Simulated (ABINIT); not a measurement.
# BN (Qingsongite): G0W0 in ABINIT against the exchange cutoff

Aim: move the exchange cutoff of a G0W0 run on BN (Qingsongite) over a wide range.

Method: PBE and many-body steps on it, plane waves, in ABINIT 10.8.3.

## 1. The structure

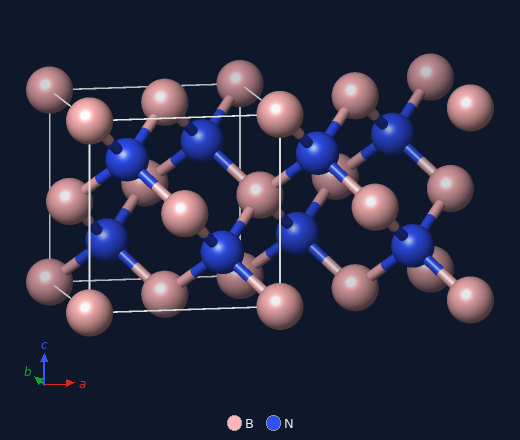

Start, viewed slightly off an axis; boron pink, nitrogen blue. 2×1×1 cells are drawn. This picture shows the conventional cell, with its axes. Bonds to atoms that aren't drawn are left out. Some periodic images of atoms are drawn too.

The cell and positions come from the Crystallography Open Database and are kept as given unless a step says otherwise.

## 2. Screening, 8×8×8 mesh, 58 bands, screening to 261.2 eV

This step: ABINIT 10.8.3; RPA screening on PBE, plane waves, norm-conserving pseudopotentials.

The RPA dielectric matrix is built and inverted for each q.

File run.abi:

```
acell 3*1.0 Angstrom
rprim 
  -0.000000000000 1.807500000000 1.807500000000
  1.807500000000 0.000000000000 1.807500000000
  1.807500000000 1.807500000000 -0.000000000000
ntypat 2
znucl 5 7
natom 2
typat 1 2
xred 
  0.000000000000 0.000000000000 0.000000000000
  0.250000000000 0.250000000000 0.250000000000
pp_dirpath "pseudos"
pseudos "B.upf, N.upf"
ecut 36
ngkpt 8 8 8
nshiftk 1
shiftk 0 0 0
kptopt 1
chksymbreak 0
istwfk *1
occopt 1
irdwfk 1
optdriver 3
nband 58
ecuteps 9.6
inclvkb 2
awtr 1
symchi 1
indata_prefix "in"
outdata_prefix "out"
tmpdata_prefix "tmp"
```

On the command line:

```bash
> OMP_NUM_THREADS=1 mpirun -n 8 abinit run.abi > log
```

What it wrote:

```text
.Version 10.8.3 of ABINIT. v10.8.2 released Aug 2026.

 Symmetries : space group F-4 3 m (#216); Bravais cF (face-center cubic)
[... echo of the input left out ...]
== DATASET  1 ==================================================================
-   mpi_nproc: 8, omp_nthreads: 1 (-1 if OMP is not activated)

--- !DatasetInfo
iteration_state: {dtset: 1, }
dimensions: {natom: 2, nkpt: 29, mband: 58, nsppol: 1, nspinor: 1, nspden: 1, mpw: 869, }
cutoff_energies: {ecut:  36.0, pawecutdg:  -1.0, }
electrons: {nelect:   8.00000000E+00, charge:   0.00000000E+00, occopt:   1.00000000E+00, tsmear:   1.00000000E-02, }

 SCREENING: Calculation of the susceptibility and dielectric matrices

 Based on a program developped by R.W. Godby, V. Olevano, G. Onida, and L. Reining.
 Incorporated in ABINIT by V. Olevano, G.-M. Rignanese, and M. Torrent.
.Using double precision arithmetic ; gwpc =  8

[... cell and pseudopotentials left out ...]
--------------------------------------------------------------------------------

 ==== K-mesh for the wavefunctions ====
 Number of points in the irreducible wedge :    29
[... list of points left out ...]
 Together with 24 symmetry operations and time-reversal symmetry
 yields   512 points in the full Brillouin Zone.

 ==== Q-mesh for the screening function ====
 Number of points in the irreducible wedge :    29
[... list of points left out ...]
 Together with 24 symmetry operations and time-reversal symmetry
 yields   512 points in the full Brillouin Zone.

 setmesh: FFT mesh size selected  =    20x   20x   20
          total number of points  =         8000

 vcoul_init : cutoff-mode = AUXILIARY_FUNCTION
 q-points for optical limit:   1
     1)      0.000010    0.000020    0.000030

- screening: taking advantage of time-reversal symmetry
- Maximum band index for partially occupied states nbvw = 4
- Remaining bands to be divided among processors   nbcw = 54
- Number of bands treated by each node ~6

 Number of electrons calculated from density =    8.0000; Expected =    8.0000
 average of density, n =  0.100376
 r_s =    1.3348
 omega_plasma =   30.5612 [eV]

 calculating chi0 at frequencies [eV] :
  1    0.000000E+00    0.000000E+00
  2    0.000000E+00    3.056116E+01

--------------------------------------------------------------------------------
  q-point number  1        q = ( 0.000000, 0.000000, 0.000000) [r.l.u.]
--------------------------------------------------------------------------------
[... chi0 elements left out ...]
 For q-point:  0.000010 0.000020 0.000030
  dielectric constant =   4.3085
  dielectric constant without local fields =   4.6604

  Average fulfillment of the sum rule on Im[epsilon] for q-point    1 :     84.08  [%]
[... wings left out ...]
  q-point number  2        q = ( 0.125000, 0.000000, 0.000000) [r.l.u.]
--------------------------------------------------------------------------------
[... chi0 elements left out ...]
  Average fulfillment of the sum rule on Im[epsilon] for q-point    2 :     96.53  [%]

 [... 27 further q-points ...]
```

Wall time 26 s (8 MPI ranks of AMD EPYC 7R43, shared host); peak memory 1 GiB.

Numbers from this step:

| Quantity | Value |
| --- | --- |
| ε∞ with local fields, on this mesh, along the program's q direction | 4.309 |
| the same without local fields | 4.660 |
| plasma frequency | 30.56 eV |
| plane waves in the screening matrix | 113 |

Local fields lower ε∞ by 8 %.

## 3. 3.6 Ha

This step: G0W0 on PBE, plane waves, norm-conserving pseudopotentials.

Edit run.abi of step 2 so:

```diff
@@ -23,8 +23,17 @@
 irdwfk 1
-optdriver 3
+optdriver 4
 nband 58
+gwcalctyp 0
+ecutsigx 3.6
+symsigma 1
+nkptgw 2
+kptgw 
+  0.0000000000 0.0000000000 0.0000000000
+  0.5000000000 0.5000000000 0.0000000000
+bdgw 
+  2 7
+  3 6
 ecuteps 9.6
-inclvkb 2
-awtr 1
-symchi 1
+irdscr 1
+ppmodel 1
 indata_prefix "in"
```

What it wrote:

```text
.Version 10.8.3 of ABINIT. v10.8.2 released Aug 2026.

 Symmetries : space group F-4 3 m (#216); Bravais cF (face-center cubic)
[... echo of the input left out ...]
== DATASET  1 ==================================================================
-   mpi_nproc: 8, omp_nthreads: 1 (-1 if OMP is not activated)

--- !DatasetInfo
iteration_state: {dtset: 1, }
dimensions: {natom: 2, nkpt: 29, mband: 58, nsppol: 1, nspinor: 1, nspden: 1, mpw: 869, }
cutoff_energies: {ecut:  36.0, pawecutdg:  -1.0, }
electrons: {nelect:   8.00000000E+00, charge:   0.00000000E+00, occopt:   1.00000000E+00, tsmear:   1.00000000E-02, }

 SIGMA: Calculation of the GW corrections

 Based on a program developped by R.W. Godby, V. Olevano, G. Onida, and L. Reining.
 Incorporated in ABINIT by V. Olevano, G.-M. Rignanese, and M. Torrent.
.Using double precision arithmetic ; gwpc =  8

[... cell and pseudopotentials left out ...]
--------------------------------------------------------------------------------

 ==== K-mesh for the wavefunctions ====
 Number of points in the irreducible wedge :    29
[... list of points left out ...]
 Together with 24 symmetry operations and time-reversal symmetry
 yields   512 points in the full Brillouin Zone.

 ==== Q-mesh for screening function ====
 Number of points in the irreducible wedge :    29
[... list of points left out ...]
 Together with 24 symmetry operations and time-reversal symmetry
 yields   512 points in the full Brillouin Zone.

 vcoul_init : cutoff-mode = AUXILIARY_FUNCTION
 q-points for optical limit:   1
     1)      0.000010    0.000020    0.000030
 setmesh: FFT mesh size selected  =    18x   18x   18
          total number of points  =         5832

 Number of electrons calculated from density =    8.0000; Expected =    8.0000
 average of density, n =  0.100376
 r_s =    1.3348
 omega_plasma =   30.5612 [eV]

 === KS Band Gaps ===
  >>>> For spin  1
   Minimum direct gap =   8.8782 [eV], located at k-point      :   0.0000  0.0000  0.0000
   Fundamental gap    =   4.5349 [eV], Top of valence bands at :   0.0000  0.0000  0.0000
                                       Bottom of conduction at :   0.5000  0.5000  0.0000
 SIGMA fundamental parameters:
 PLASMON POLE MODEL  1
 number of plane-waves for SigmaX                   27
 number of plane-waves for SigmaC and W             27
 number of plane-waves for wavefunctions           869
 number of bands                                    58
 number of independent spin polarizations            1
 number of spinorial components                      1
 number of k-points in IBZ                          29
 number of q-points in IBZ                          29
 number of symmetry operations                      24
 number of k-points in BZ                          512
 number of q-points in BZ                          512
 number of frequencies for dSigma/dE                 9
 frequency step for dSigma/dE [eV]                0.25
 number of omega for Sigma on real axis              0
 max omega for Sigma on real axis  [eV]           0.00
 zcut for avoiding poles [eV]                     0.10

 EPSILON^-1 parameters (SCR file):
 dimension of the eps^-1 matrix on file            113
 dimension of the eps^-1 matrix used                27
 number of plane-waves for wavefunctions           869
 number of bands                                    58
 number of q-points in IBZ                          29
 number of frequencies                               2
 number of real frequencies                          1
 number of imag frequencies                          1

 matrix elements of self-energy operator (all in [eV])

 Perturbative Calculation

--- !SelfEnergy_ee
iteration_state: {dtset: 1, }
kpoint     : [   0.000,    0.000,    0.000, ]
spin       : 1
KS_gap     :    8.878
QP_gap     :    9.828
Delta_QP_KS:    0.950
data: !SigmaeeData |
     Band     E0 <VxcDFT>   SigX SigC(E0)      Z dSigC/dE  Sig(E)    E-E0       E
        2   8.220 -18.520 -20.312   2.917   0.836  -0.196 -17.580   0.940   9.160
        3   8.220 -18.520 -20.312   2.917   0.836  -0.196 -17.580   0.940   9.160
        4   8.220 -18.520 -20.312   2.917   0.836  -0.196 -17.580   0.940   9.160
        5  17.099 -13.778  -6.515  -5.030   0.846  -0.182 -11.889   1.890  18.988
        6  17.099 -13.778  -6.515  -5.030   0.846  -0.182 -11.889   1.890  18.988
        7  17.099 -13.778  -6.515  -5.030   0.846  -0.182 -11.889   1.890  18.988

--- !SelfEnergy_ee
iteration_state: {dtset: 1, }
kpoint     : [   0.500,    0.500,    0.000, ]
spin       : 1
KS_gap     :    9.442
QP_gap     :   10.860
Delta_QP_KS:    1.418
data: !SigmaeeData |
     Band     E0 <VxcDFT>   SigX SigC(E0)      Z dSigC/dE  Sig(E)    E-E0       E
        3   3.313 -16.496 -20.612   3.806   0.826  -0.210 -16.752  -0.256   3.057
        4   3.313 -16.496 -20.612   3.806   0.826  -0.210 -16.752  -0.256   3.057
        5  12.755 -12.570  -6.830  -4.385   0.858  -0.166 -11.408   1.162  13.917
        6  17.562 -12.696  -6.392  -4.910   0.854  -0.171 -11.506   1.190  18.752

== END DATASET(S) ==============================================================
================================================================================

 -outvars: echo values of variables after computation  --------
           etotal      0.0000000000E+00
            nband          58
             nkpt          29
          spgroup         216
 [... the other variables as echoed above ...]

 Calculation completed.
```

It took 4.9 s on 8 MPI ranks; peak memory 0.41 GiB.

Numbers from this step:

- G0W0 gap on the points computed: 4.757 eV
- starting gap on the mesh: 4.535 eV
- k of the valence top: 0, 0, 0
- k of the conduction bottom: 0.5, 0.5, 0
- Z at the valence top: 0.836
- Z at the conduction bottom: 0.858
- least direct G0W0 gap on the computed points: 9.828 eV

## 4. 7.2 Ha

Edit run.abi of step 3 so:

```diff
@@ -26,3 +26,3 @@
 gwcalctyp 0
-ecutsigx 3.6
+ecutsigx 7.2
 symsigma 1
```

What it wrote:

```text
.Version 10.8.3 of ABINIT. v10.8.2 released Aug 2026.

 Symmetries : space group F-4 3 m (#216); Bravais cF (face-center cubic)
[... echo of the input left out ...]
== DATASET  1 ==================================================================
-   mpi_nproc: 8, omp_nthreads: 1 (-1 if OMP is not activated)

--- !DatasetInfo
iteration_state: {dtset: 1, }
dimensions: {natom: 2, nkpt: 29, mband: 58, nsppol: 1, nspinor: 1, nspden: 1, mpw: 869, }
cutoff_energies: {ecut:  36.0, pawecutdg:  -1.0, }
electrons: {nelect:   8.00000000E+00, charge:   0.00000000E+00, occopt:   1.00000000E+00, tsmear:   1.00000000E-02, }

 SIGMA: Calculation of the GW corrections

 Based on a program developped by R.W. Godby, V. Olevano, G. Onida, and L. Reining.
 Incorporated in ABINIT by V. Olevano, G.-M. Rignanese, and M. Torrent.
.Using double precision arithmetic ; gwpc =  8

[... cell and pseudopotentials left out ...]
--------------------------------------------------------------------------------

 ==== K-mesh for the wavefunctions ====
 Number of points in the irreducible wedge :    29
[... list of points left out ...]
 Together with 24 symmetry operations and time-reversal symmetry
 yields   512 points in the full Brillouin Zone.

 ==== Q-mesh for screening function ====
 Number of points in the irreducible wedge :    29
[... list of points left out ...]
 Together with 24 symmetry operations and time-reversal symmetry
 yields   512 points in the full Brillouin Zone.

 vcoul_init : cutoff-mode = AUXILIARY_FUNCTION
 q-points for optical limit:   1
     1)      0.000010    0.000020    0.000030
 setmesh: FFT mesh size selected  =    20x   20x   20
          total number of points  =         8000

 Number of electrons calculated from density =    8.0000; Expected =    8.0000
[...]
number of omega for Sigma on real axis              0
 max omega for Sigma on real axis  [eV]           0.00
 zcut for avoiding poles [eV]                     0.10

 EPSILON^-1 parameters (SCR file):
 dimension of the eps^-1 matrix on file            113
 dimension of the eps^-1 matrix used                65
 number of plane-waves for wavefunctions           869
 number of bands                                    58
 number of q-points in IBZ                          29
 number of frequencies                               2
 number of real frequencies                          1
 number of imag frequencies                          1

 matrix elements of self-energy operator (all in [eV])

 Perturbative Calculation

--- !SelfEnergy_ee
iteration_state: {dtset: 1, }
kpoint     : [   0.000,    0.000,    0.000, ]
spin       : 1
KS_gap     :    8.878
QP_gap     :   10.553
Delta_QP_KS:    1.675
data: !SigmaeeData |
     Band     E0 <VxcDFT>   SigX SigC(E0)      Z dSigC/dE  Sig(E)    E-E0       E
        2   8.220 -18.520 -21.558   2.633   0.829  -0.206 -18.856  -0.336   7.884
        3   8.220 -18.520 -21.558   2.633   0.829  -0.206 -18.856  -0.336   7.884
        4   8.220 -18.520 -21.558   2.633   0.829  -0.206 -18.856  -0.336   7.884
[...]
--- !SelfEnergy_ee
iteration_state: {dtset: 1, }
kpoint     : [   0.500,    0.500,    0.000, ]
spin       : 1
KS_gap     :    9.442
QP_gap     :   11.189
Delta_QP_KS:    1.747
data: !SigmaeeData |
     Band     E0 <VxcDFT>   SigX SigC(E0)      Z dSigC/dE  Sig(E)    E-E0       E
[...]
5  12.755 -12.570  -7.310  -4.415   0.855  -0.170 -11.847   0.723  13.478
        6  17.562 -12.696  -6.717  -5.008   0.851  -0.175 -11.870   0.826  18.388

== END DATASET(S) ==============================================================
================================================================================

 -outvars: echo values of variables after computation  --------
           etotal      0.0000000000E+00
            nband          58
             nkpt          29
          spgroup         216
 [... the other variables as echoed above ...]

 Calculation completed.
```

It took 4.4 s on 8 MPI ranks; peak memory 0.64 GiB; 32 s of CPU time.

This step gave:

```yaml
g0w0_gap_on_the_points_computed: 5.594 eV
starting_gap_on_the_mesh: 4.535 eV
k_of_the_valence_top: 0, 0, 0
k_of_the_conduction_bottom: 0.5, 0.5, 0
z_at_the_valence_top: 0.829
z_at_the_conduction_bottom: 0.855
least_direct_g0w0_gap_on_the_computed_points: 10.55 eV
```

[end of part 1 of 2]

[Paths, hosts, dates, memory and timing lines, banners, echoed tables and standing remarks are left out of the program output.]

[Logs are printed without paths, hosts, clocks, repeated set-up lines and the standing remarks that a program may print on its own settings, such as how far it seeks lower states.]

[Runs of the session that timed out or met a known fault of the program may be left out.]

[Hosts, paths, dates, database ids (printed as entryN), source tags and the programs' standing remarks are cut or masked in the printed files.]

[G0W0 gaps are taken among the corrected bands and points alone; a level outside them can change the order at an edge.]

[Where the unnamed code stands beside ABINIT at settings called matched, ABINIT's density can come from a denser mesh and the files from another edition; pairs whose starting gaps differed by over 0.03 eV were left out, so agreement reads better than it is.]
